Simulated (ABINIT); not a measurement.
## Phonon bands calculation, with input and output: In (part 1 of 2)

System: In (Im-3m, 1 atom in the cell).
Method: Kohn-Sham DFT of a periodic cell, PBEsol, PseudoDojo NC SR PBEsol v0.4.1 standard, no spin polarisation (ABINIT 10.8.3).

The structure derives from a Materials Project entry.

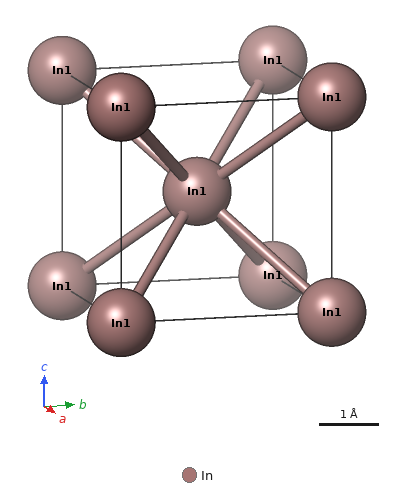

The structure (ball-and-stick view of the cell 2 times as large as that of the calculation, set on its symmetry axes, seen slightly off an axis; atoms are numbered from 1 in the order of the input). An atom can appear more than once, as a periodic image. Near neighbours in the periodic cell (some may lie outside the picture): In has 8 In at 3.23 Å.

### Summary

```json
{"quantity": "outcome", "value": "converged"}
{"quantity": "space group (tolerance 0.01 Å)", "value": "Im-3m (229)"}
{"quantity": "electrons treated", "value": "13"}
{"quantity": "free energy", "value": "−1804.0161 eV"}
{"quantity": "Fermi energy", "value": "6.731 eV"}
{"quantity": "gap on the k-point mesh", "value": "none (metallic)"}
{"quantity": "pressure", "value": "0.11 GPa"}
{"quantity": "largest force (length of the vector)", "value": "under 0.001 eV/Å"}
{"quantity": "hardware", "value": "4 threads of AMD EPYC (Zen 5), 32 GiB of memory available, shared host"}
{"quantity": "wall time", "value": "1.9 min (CPU time 7.7 min)"}
{"quantity": "peak memory", "value": "0.96 GiB"}
```

Further notes kept with the run: chneut/=0 not allowed with q/=0 => chneut reset to 0 locally; asr/=0 not allowed with q/=0 => asr reset to 0 locally. Points of doubt noted for this run: k mesh coarse for metal response.

### The input
```
ndtset 4

pp_dirpath "./"
pseudos "In.upf"

acell 3.2283578262 3.2283578262 3.2283578262 Angstrom
rprim
    -0.5773502692     0.5773502692     0.5773502692
     0.5773502692    -0.5773502692     0.5773502692
     0.5773502692     0.5773502692    -0.5773502692
ntypat 1
znucl 49
natom 1
typat 1
chkprim 0
chksymtnons 0
tolsym 1.0e-6
xred
            0.0            0.0            0.0

ecut 35.0
ecutsm 0.5

ngkpt 8 8 8
nshiftk 1
shiftk 0.0 0.0 0.0

ixc -116133

nband 15
occopt 7
tsmear 0.00734986

nstep 80

prteig 0
prtebands 0
prtwf 0
prtden 0
prtpot 0

kptopt1 1
tolvrs1 1.0e-15
prtwf1 1
tolwfr1 1.0e-14
nbdbuf1 4
nline1 6

rfphon2 1
rfatpol2 1 1
rfdir2 1 1 1
getwfk2 1
kptopt2 2
nqpt2 1
qpt2 0.0 0.0 0.0
tolvrs2 1.0e-8

rfphon3 1
rfatpol3 1 1
rfdir3 1 1 1
getwfk3 1
kptopt3 3
nqpt3 1
qpt3 1/2 0.0 0.0
tolvrs3 1.0e-8

rfphon4 1
rfatpol4 1 1
rfdir4 1 1 1
getwfk4 1
kptopt4 3
nqpt4 1
qpt4 1/2 1/2 1/2
tolvrs4 1.0e-8
```

### File mrgddb.in
```
merged_DDB
In
4
runo_DS1_DDB
runo_DS2_DDB
runo_DS3_DDB
runo_DS4_DDB
```

### File anaddb.abi
```
ddb_filepath "merged_DDB"
output_file "anaddb.abo"
outdata_prefix "ana"
asr 2
chneut 0
dipdip 0
dieflag 0
enunit 0
ifcflag 1
brav 1
ngqpt 2 2 2
nqshft 1
q1shft 0.0 0.0 0.0
nqpath 6
ndivsm 6
qpath
     0.0000000000     0.0000000000     0.0000000000
     0.5000000000    -0.5000000000     0.5000000000
     0.0000000000     0.0000000000     0.5000000000
     0.0000000000     0.0000000000     0.0000000000
     0.2500000000     0.2500000000     0.2500000000
     0.5000000000    -0.5000000000     0.5000000000
prtdos 2
ng2qpt 20 20 20
dosdeltae 2.0e-5
```

Command:
```bash
mpirun --bind-to none -np 4 abinit run.abi > log 2>&1
mrgddb < mrgddb.in > mrgddb.log 2>&1
anaddb anaddb.abi > anaddb.log 2>&1
```

### Log
```
.Version 10.8.3 of ABINIT
 DATASET    1 : space group Im -3 m (#229); Bravais cI (body-center cubic)
================================================================================
 Values of the parameters that define the memory need for DATASET  1.
     intxc =       0    ionmov =       0      iscf =       7    lmnmax =       6
     lnmax =       6     mgfft =      36  mpssoang =       3    mqgrid =    3001
     natom =       1  nloc_mem =       1    nspden =       1   nspinor =       1
    nsppol =       1      nsym =      48    n1xccc =    2501    ntypat =       1
    occopt =       7   xclevel =       2
       mpw =        1743          nfft =       46656          nkpt =          29
================================================================================
================================================================================

 DATASET    2 : space group Im -3 m (#229); Bravais cI (body-center cubic)
================================================================================
 Values of the parameters that define the memory need for DATASET  2 (RF).
     intxc =       0      iscf =       7    lmnmax =       6     lnmax =       6
     mgfft =      36  mpssoang =       3    mqgrid =    3001     natom =       1
  nloc_mem =       1    nspden =       1   nspinor =       1    nsppol =       1
      nsym =      48    n1xccc =    2501    ntypat =       1    occopt =       7
   xclevel =       2
      nfft =       46656          nkpt =         260
================================================================================
================================================================================

 DATASET    3 : space group Im -3 m (#229); Bravais cI (body-center cubic)
================================================================================
 Values of the parameters that define the memory need for DATASET  3 (RF).
     intxc =       0      iscf =       7    lmnmax =       6     lnmax =       6
     mgfft =      36  mpssoang =       3    mqgrid =    3001     natom =       1
  nloc_mem =       1    nspden =       1   nspinor =       1    nsppol =       1
      nsym =      48    n1xccc =    2501    ntypat =       1    occopt =       7
   xclevel =       2
      nfft =       46656          nkpt =         512
================================================================================
================================================================================

 DATASET    4 : space group Im -3 m (#229); Bravais cI (body-center cubic)
================================================================================
 Values of the parameters that define the memory need for DATASET  4 (RF).
     intxc =       0      iscf =       7    lmnmax =       6     lnmax =       6
     mgfft =      36  mpssoang =       3    mqgrid =    3001     natom =       1
  nloc_mem =       1    nspden =       1   nspinor =       1    nsppol =       1
      nsym =      48    n1xccc =    2501    ntypat =       1    occopt =       7
   xclevel =       2
      nfft =       46656          nkpt =         512
================================================================================
================================================================================

--------------------------------------------------------------------------------
------------- Echo of variables that govern the present computation ------------
--------------------------------------------------------------------------------
 -outvars: echo values of preprocessed input variables --------
            acell      6.1007121279E+00  6.1007121279E+00  6.1007121279E+00 Bohr
              amu      1.14820000E+02
          chkprim           0
      chksymtnons           0
             ecut      3.50000000E+01 Hartree
           ecutsm      5.00000000E-01 Hartree
           getwfk1          0
           getwfk2          1
           getwfk3          1
           getwfk4          1
                       outvar_i_n : Printing only first  50 k-points.
              ixc     -116133
           jdtset        1    2    3    4
                       outvar_i_n : Printing only first  50 k-points.
           kptopt1          1
           kptopt2          2
           kptopt3          3
           kptopt4          3
         kptrlatt        8    0    0      0    8    0      0    0    8
          kptrlen      4.88056970E+01
            natom           1
            nband1         15
            nband2         15
            nband3         15
            nband4         15
           nbdbuf1          4
           nbdbuf2          2
           nbdbuf3          2
           nbdbuf4          2
           ndtset           4
            ngfft          36      36      36
             nkpt1         29
             nkpt2        260
             nkpt3        512
             nkpt4        512
            nline1          6
            nline2          4
            nline3          4
            nline4          4
             nqpt1          0
             nqpt2          1
             nqpt3          1
             nqpt4          1
            nstep          80
             nsym          48
           ntypat           1
                       prtocc : prtvol=0, do not print more k-points.
                       prtocc : prtvol=0, do not print more k-points.
                       prtocc : prtvol=0, do not print more k-points.
           occopt           7
        optdriver1          0
        optdriver2          1
        optdriver3          1
        optdriver4          1
           prtden           0
        prtebands           0
           prteig           0
            prtwf1          1
            prtwf2          0
            prtwf3          0
            prtwf4          0
              qpt1     0.00000000E+00  0.00000000E+00  0.00000000E+00
              qpt2     0.00000000E+00  0.00000000E+00  0.00000000E+00
              qpt3     5.00000000E-01  0.00000000E+00  0.00000000E+00
              qpt4     5.00000000E-01  5.00000000E-01  5.00000000E-01
           rfphon1          0
           rfphon2          1
           rfphon3          1
           rfphon4          1
            rprim     -5.7735026920E-01  5.7735026920E-01  5.7735026920E-01
                       5.7735026920E-01 -5.7735026920E-01  5.7735026920E-01
                       5.7735026920E-01  5.7735026920E-01 -5.7735026920E-01
          spgroup         229
           tolsym      1.00000000E-06
           tolvrs1     1.00000000E-15
           tolvrs2     1.00000000E-08
           tolvrs3     1.00000000E-08
           tolvrs4     1.00000000E-08
           tolwfr1     1.00000000E-14
           tolwfr2     0.00000000E+00
           tolwfr3     0.00000000E+00
           tolwfr4     0.00000000E+00
           tsmear      7.34986000E-03 Hartree
            typat      1
                       outvars : Printing only first  50 k-points.
            znucl       49.00000

================================================================================

 chkinp: Checking input parameters for consistency, jdtset=   1.

 chkinp: Checking input parameters for consistency, jdtset=   2.

 chkinp: Checking input parameters for consistency, jdtset=   3.

 chkinp: Checking input parameters for consistency, jdtset=   4.

================================================================================
== DATASET  1 ==================================================================

--- !DatasetInfo
iteration_state: {dtset: 1, }
dimensions: {natom: 1, nkpt: 29, mband: 15, nsppol: 1, nspinor: 1, nspden: 1, mpw: 1743, }
cutoff_energies: {ecut:  35.0, pawecutdg:  -1.0, }
electrons: {nelect:   1.30000000E+01, charge:   0.00000000E+00, occopt:   7.00000000E+00, tsmear:   7.34986000E-03, }
meta: {optdriver: 0, ionmov: 0, optcell: 0, iscf: 7, paral_kgb: 0, }
...

 Real(R)+Recip(G) space primitive vectors, cartesian coordinates (Bohr,Bohr^-1):
 R(1)= -3.5222478  3.5222478  3.5222478  G(1)=  0.0000000  0.1419548  0.1419548
 R(2)=  3.5222478 -3.5222478  3.5222478  G(2)=  0.1419548  0.0000000  0.1419548
 R(3)=  3.5222478  3.5222478 -3.5222478  G(3)=  0.1419548  0.1419548  0.0000000
 Unit cell volume ucvol=  1.7479126E+02 bohr^3
 Angles (23,13,12)=  1.09471221E+02  1.09471221E+02  1.09471221E+02 degrees

 getcut: wavevector=  0.0000  0.0000  0.0000  ngfft=  36  36  36
         ecut(hartree)=     35.000   => boxcut(ratio)=   2.21576

 getcut : COMMENT -
  Note that boxcut > 2.2 ; recall that boxcut=Gcut(box)/Gcut(sphere) = 2
  is sufficient for exact treatment of convolution.
  Such a large boxcut is a waste : you could raise ecut
  e.g. ecut=   42.958954 Hartrees makes boxcut=2

--- Pseudopotential description ------------------------------------------------
- pspini: atom type   1  psp file is ./In.upf
  49.00000  13.00000  180301                  znucl, zion, pspdat
12 -116133 2 -1 1940                          pspcod,pspxc,lmax,lloc,mmax
     nproj     2     2     2

   3.27337991E+02                                ecore*ucvol(ha*bohr**3)
--------------------------------------------------------------------------------

================================================================================

--- !BeginCycle
iteration_state: {dtset: 1, }
solver: {iscf: 7, nstep: 80, nline: 6, wfoptalg: 0, }
tolerances: {tolwfr: 1.00E-14, tolvrs: 1.00E-15, }
...

     iter   Etot(hartree)      deltaE(h)  residm     vres2
 ETOT  1  -66.282218556545    -6.628E+01 2.915E-02 8.476E+00
 ETOT  2  -66.296158459913    -1.394E-02 3.244E-06 9.551E-01
 ETOT  3  -66.296368042363    -2.096E-04 1.024E-05 1.195E-02
 ETOT  4  -66.296369935318    -1.893E-06 6.156E-08 1.113E-04
 ETOT  5  -66.296369943228    -7.910E-09 1.437E-09 3.487E-07
 ETOT  6  -66.296369943258    -3.084E-11 8.731E-12 3.568E-10
 ETOT  7  -66.296369943256     2.686E-12 6.368E-13 6.180E-12
 ETOT  8  -66.296369943257    -1.762E-12 1.615E-14 2.402E-13
 ETOT  9  -66.296369943256     1.577E-12 9.996E-15 2.117E-14
 ETOT 10  -66.296369943257    -9.095E-13 9.995E-15 4.671E-17

 At SCF step   10  max residual=  9.99E-15 < tolwfr=  1.00E-14 AND vres2   =  4.67E-17 < tolvrs=  1.00E-15 =>converged.

 Cartesian components of stress tensor (hartree/bohr^3)
  sigma(1 1)= -3.67203452E-06  sigma(3 2)=  0.00000000E+00
  sigma(2 2)= -3.67203452E-06  sigma(3 1)=  0.00000000E+00
  sigma(3 3)= -3.67203452E-06  sigma(2 1)=  0.00000000E+00

--- !ResultsGS
iteration_state: {dtset: 1, }
comment   : Summary of ground state results
lattice_vectors:
- [ -3.5222478,   3.5222478,   3.5222478, ]
- [  3.5222478,  -3.5222478,   3.5222478, ]
- [  3.5222478,   3.5222478,  -3.5222478, ]
lattice_lengths: [   6.10071,    6.10071,    6.10071, ]
lattice_angles: [109.471, 109.471, 109.471, ] # degrees, (23, 13, 12)
lattice_volume:   1.7479126E+02
convergence: {deltae: -9.095E-13, res2:  4.671E-17, residm:  9.995E-15, diffor: null, }
etotal    :  -6.62963699E+01
entropy   :   0.00000000E+00
fermie    :   2.47344433E-01
cartesian_stress_tensor: # hartree/bohr^3
- [ -3.67203452E-06,   0.00000000E+00,   0.00000000E+00, ]
- [  0.00000000E+00,  -3.67203452E-06,   0.00000000E+00, ]
- [  0.00000000E+00,   0.00000000E+00,  -3.67203452E-06, ]
pressure_GPa:   1.0803E-01
xred      :
- [  0.0000E+00,   0.0000E+00,   0.0000E+00, In]
cartesian_forces: # hartree/bohr
- [ -0.00000000E+00,  -0.00000000E+00,  -0.00000000E+00, ]
force_length_stats: {min:   0.00000000E+00, max:   0.00000000E+00, mean:   0.00000000E+00, }
...

 Integrated electronic density in atomic spheres:
 ------------------------------------------------
 Atom  Sphere_radius  Integrated_density
    1        2.00000          9.89091209
================================================================================

 ----iterations are completed or convergence reached----

 Mean square residual over all n,k,spin=   55.842E-16; max=  99.945E-16
 reduced coordinates (array xred) for    1 atoms
       0.000000000000      0.000000000000      0.000000000000
 rms dE/dt=  0.0000E+00; max dE/dt=  0.0000E+00; dE/dt below (all hartree)
    1       0.000000000000      0.000000000000      0.000000000000

 cartesian coordinates (angstrom) at end:
    1      0.00000000000000     0.00000000000000     0.00000000000000

 cartesian forces (hartree/bohr) at end:
    1     -0.00000000000000    -0.00000000000000    -0.00000000000000
 frms,max,avg= 0.0000000E+00 0.0000000E+00   0.000E+00  0.000E+00  0.000E+00 h/b

 cartesian forces (eV/Angstrom) at end:
    1     -0.00000000000000    -0.00000000000000    -0.00000000000000
 frms,max,avg= 0.0000000E+00 0.0000000E+00   0.000E+00  0.000E+00  0.000E+00 e/A
 length scales=  6.100712127949  6.100712127949  6.100712127949 bohr
              =  3.228357826200  3.228357826200  3.228357826200 angstroms
 Fermi (or HOMO) energy (hartree) =   0.24734   Average Vxc (hartree)=  -0.39604
 Eigenvalues (hartree) for nkpt=  29  k points:
 kpt#   1, nband= 15, wtk=  0.00195, kpt=  0.0000  0.0000  0.0000 (reduced coord)
  -0.29543   -0.29543   -0.29543   -0.28488   -0.28488   -0.11134    0.65347    0.65347
   0.65347    0.73079    0.73079    0.73079    0.79990    0.79990    0.79992
      occupation numbers for kpt#   1
   2.00000    2.00000    2.00000    2.00000    2.00000    2.00000    0.00000    0.00000
   0.00000    0.00000    0.00000    0.00000    0.00000    0.00000    0.00000
 prteigrs : prtvol=0 or 1, do not print more k-points.
```
